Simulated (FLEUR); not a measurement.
**A series of single points on Cu**

System: Cu (Fm-3m, 1 atom in the cell).
Method: Kohn-Sham DFT of a periodic cell, PBE, all-electron, no spin polarisation (FLEUR MaX-R8.1 (later development tree)).

The 5 runs differ only in the geometry, by an even scaling of the cell at fixed fractional positions. The structure derives from an entry of the Crystallography Open Database.

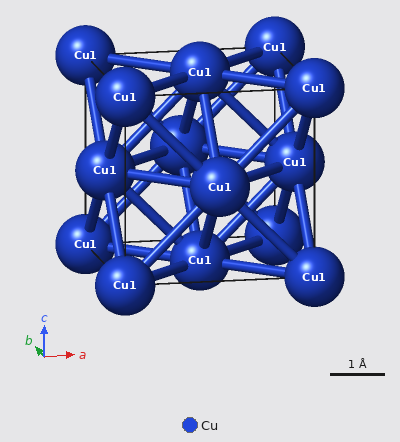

Figure 1. The structure of run 3 (ball-and-stick view of the cell 4 times as large as that of the calculation, set on its symmetry axes, seen slightly off an axis; atoms are numbered from 1 in the order of the input).

**Input of run 3**
```
<?xml version="1.0" encoding="UTF-8" standalone="no"?>
<fleurInput fleurInputVersion="0.39">
   <comment>
      Cu                                                                                                  
   </comment>
   <calculationSetup>
      <cutoffs Kmax="4.0" Gmax="20.0" GmaxXC="20.0" numbands="0"/>
      <scfLoop itmax="60" minDistance="0.00001" maxIterBroyd="15" imix="Anderson" alpha="0.05" precondParam="0.0" spinf="2.0" sdNocoIR="T"/>
      <coreElectrons ctail="T" frcor="F" kcrel="0" coretail_lmax="0"/>
      <xcFunctional name="pbe" relativisticCorrections="F"/>
      <magnetism jspins="1"/>
      <soc l_soc="F" theta="0.0" phi="0.0" spav="F"/>
      <expertModes spex="0" secvar="F"/>
      <geometryOptimization l_f="F" forcealpha="1.0" forcemix="BFGS" epsdisp="0.00001" epsforce="0.00001"/>
      <ldaU l_linMix="F" mixParam="0.05" spinf="1.0"/>
   </calculationSetup>
   <cell>
      <bzIntegration valenceElectrons="19.0" mode="hist" fermiSmearingEnergy="0.00183747">
         <kPointListSelection listName="default-1"/>
         <!-- k-points included here -->
         <xi:include xmlns:xi="http://www.w3.org/2001/XInclude" href="kpts.xml"> </xi:include>
      </bzIntegration>
      <!-- symmetry operations included here -->
      <xi:include xmlns:xi="http://www.w3.org/2001/XInclude" href="sym.xml"> </xi:include>
      <bulkLattice scale="1.0000000000">
         <bravaisMatrix>
            <row-1>    0.0000000000000000     3.4156799702145002     3.4156799702145002</row-1>
            <row-2>    3.4156799702145002     0.0000000000000000     3.4156799702145002</row-2>
            <row-3>    3.4156799702145002     3.4156799702145002     0.0000000000000000</row-3>
         </bravaisMatrix>
      </bulkLattice>
   </cell>
   <atomSpecies>
      <species name="Copper (Cu)" element="Cu" atomicNumber="29">
         <mtSphere radius="2.19" gridPoints="741" logIncrement="0.017"/>
         <atomicCutoffs lmax="6" lnonsphr="4"/>
         <electronConfig flipSpins="F">
            <coreConfig>(1s1/2) (2s1/2) (2p1/2) (2p3/2)</coreConfig>
            <valenceConfig>(3s1/2) (3p1/2) (3p3/2) (4s1/2) (3d3/2) (3d5/2)</valenceConfig>
            <stateOccupation state="(4s1/2)" spinUp="0.500000" spinDown="0.500000"/>
         </electronConfig>
         <energyParameters s="4" p="4" d="3" f="4"/>
         <lo type="SCLO" l="0" n="3" eDeriv="0"/>
         <lo type="SCLO" l="1" n="3" eDeriv="0"/>
         <lo type="SCLO" l="1" n="3" eDeriv="1"/>
         <lo type="SCLO" l="2" n="3" eDeriv="2"/>
         <lo type="SCLO" l="3" n="4" eDeriv="2"/>
      </species>
   </atomSpecies>
   <atomGroups>
      <atomGroup species="Copper (Cu)">
         <relPos label="                   1">.0000000000 .0000000000 .0000000000</relPos>
         <force calculate="T" relaxXYZ="TTT"/>
      </atomGroup>
   </atomGroups>
   <output dos="F" band="F" slice="F">
      <checks vchk="F" cdinf="F"/>
      <bandDOS minEnergy="-.5*Htr" maxEnergy="0.5*Htr" sigma="0.015" storeEVData="T"/>
      <vacuumDOS vacdos="F" integ="F" star="F" nstars="0" locx1="0.0" locy1="0.0" locx2="0.0" locy2="0.0" nstm="0" tworkf="0.0"/>
      <unfoldingBand unfoldBand="F" supercellX="1" supercellY="1" supercellZ="1"/>
      <plotting iplot="0" polar="F">
         <plot TwoD="T" vec1="  1.0  0.0  0.0" vec2="  0.0  1.0  0.0" vec3="  0.0  0.0  1.0" zero="  0.0  0.0  0.0" file="plot"/>
      </plotting>
      <chargeDensitySlicing numkpt="0" minEigenval="0.0" maxEigenval="0.0" nnne="0" pallst="F"/>
      <specialOutput eonly="F"/>
      <moessbauerParams electricFieldGradient="T" isomerShift="T" coreHyperfine="T" valenceHyperfine="T"/>
      <magneticCircularDichroism mcd="F" energyLo="-10.0" energyUp="0.0"/>
   </output>
  <!-- We include the file relax.xml here to enable relaxations (see documentation) -->
  <xi:include xmlns:xi="http://www.w3.org/2001/XInclude" href="relax.xml"> <xi:fallback/> </xi:include>
</fleurInput>
```

Command:
```bash
inpgen -f crystal.txt -profile fast; fleur_MPI
```

Lattice vectors (Å) and fractional positions of run 3:
```
   0.000000    1.807500    1.807500
   1.807500    0.000000    1.807500
   1.807500    1.807500    0.000000
Cu  0.000000  0.000000  0.000000
```

Run 4 has the same physical settings and fractional positions; its lattice vectors (Å) are:
```
   0.000000    1.831286    1.831286
   1.831286    0.000000    1.831286
   1.831286    1.831286    0.000000
```

**Results, with one run withheld**

```tsv
run	volume per atom (Å³)	free energy per atom, from the lowest run given (meV)
1	11.102	29.55
2	11.338	14.35
3	11.810	0.00
4	12.283	?
5	12.519	10.39
```

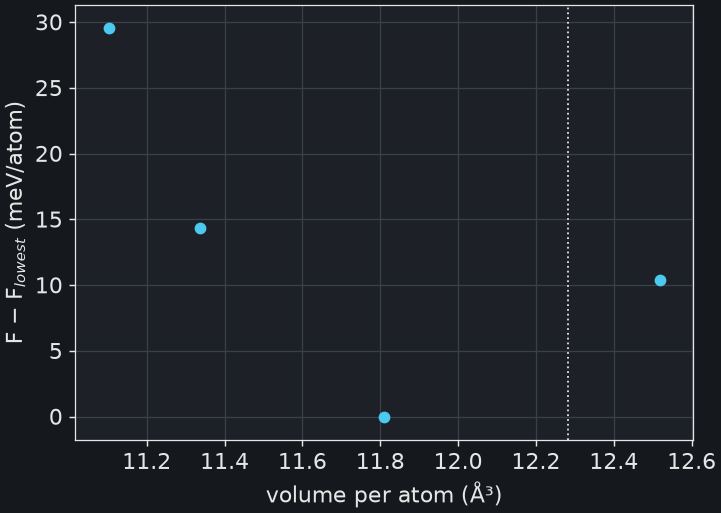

Figure 2. Free energy per atom of the runs given; the dotted line marks run 4.

Estimate the energy of run 4 from the others.

A quadratic polynomial in V^(−2/3) (the Birch–Murnaghan form), fitted to the 4 runs given, misses them by at most 0.09 meV per atom. With x = V^(−2/3) − 0.19435 Å⁻², it reads F = 2.2091 + 1983.5 x + 3.2753e+05 x² (meV per atom). At run 4 it gives 3.17 meV per atom, and the run itself gives 3.36. The fit has its minimum at 11.950 Å³ per atom, where V d²F/dV² gives 143 GPa: the bulk modulus at this level, since symmetry fixes the shape and the positions.

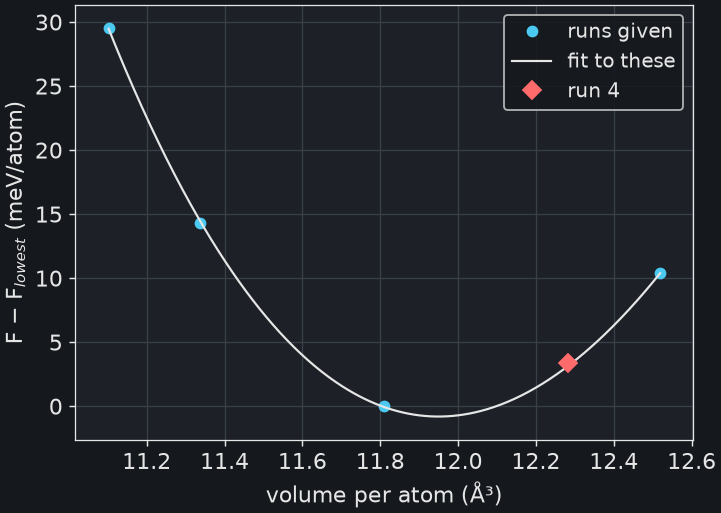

Figure 3. The fit and the withheld run.

**Output (run 4)**
```
Welcome to FLEUR        (www.flapw.de)
      MaX-Release 8.1          (www.max-centre.eu)

 ========== k-point set info ==========
 Selected k-point list: default-1
 k-point list type: mesh
 13 x 13 x 13
 Number of k points: 84

 ------------Calculation Setup---------------------------
 Number of MPI-tasks      :            1
 Number of PE/node        :            1
 Number of OMP-threads    :            1
 Most efficient MPI parallelization for:
           1           2           3           4           6           7          12          14          21          28          42          84
 Additional eigenvalue parallelization possible
 Number of basis functions:          132
 Approximate size of matrices (H+S) per k-point:         0.000 GB
 --------------------------------------------------------

 Iteration:     1   Distance:      35.62174743 me/bohr^3

 Iteration:     2   Distance:      25.99043590 me/bohr^3

 Iteration:     3   Distance:       7.47003616 me/bohr^3

 Iteration:     4   Distance:      12.90675253 me/bohr^3

 Iteration:     5   Distance:       1.23429296 me/bohr^3

 Iteration:     6   Distance:       3.71904046 me/bohr^3

 Iteration:     7   Distance:       0.16522402 me/bohr^3

 Iteration:     8   Distance:       0.62986270 me/bohr^3

 Iteration:     9   Distance:       0.01944935 me/bohr^3

 Iteration:    10   Distance:       0.01153199 me/bohr^3

 Iteration:    11   Distance:       0.00226456 me/bohr^3

 Iteration:    12   Distance:       0.00008009 me/bohr^3

 Iteration:    13   Distance:       0.00009526 me/bohr^3

 Iteration:    14   Distance:       0.00000119 me/bohr^3

 ********************************************************************
 Run finished successfully
 Stop message:
   all done
 ********************************************************************
```

Time and hardware: 5 timed runs behind this (PBE equation of state) took 6.4 to 7.2 s of wall time each (median 6.9 s), on one thread of Arm Neoverse V2. The hosts were shared with other jobs, which can slow a run.
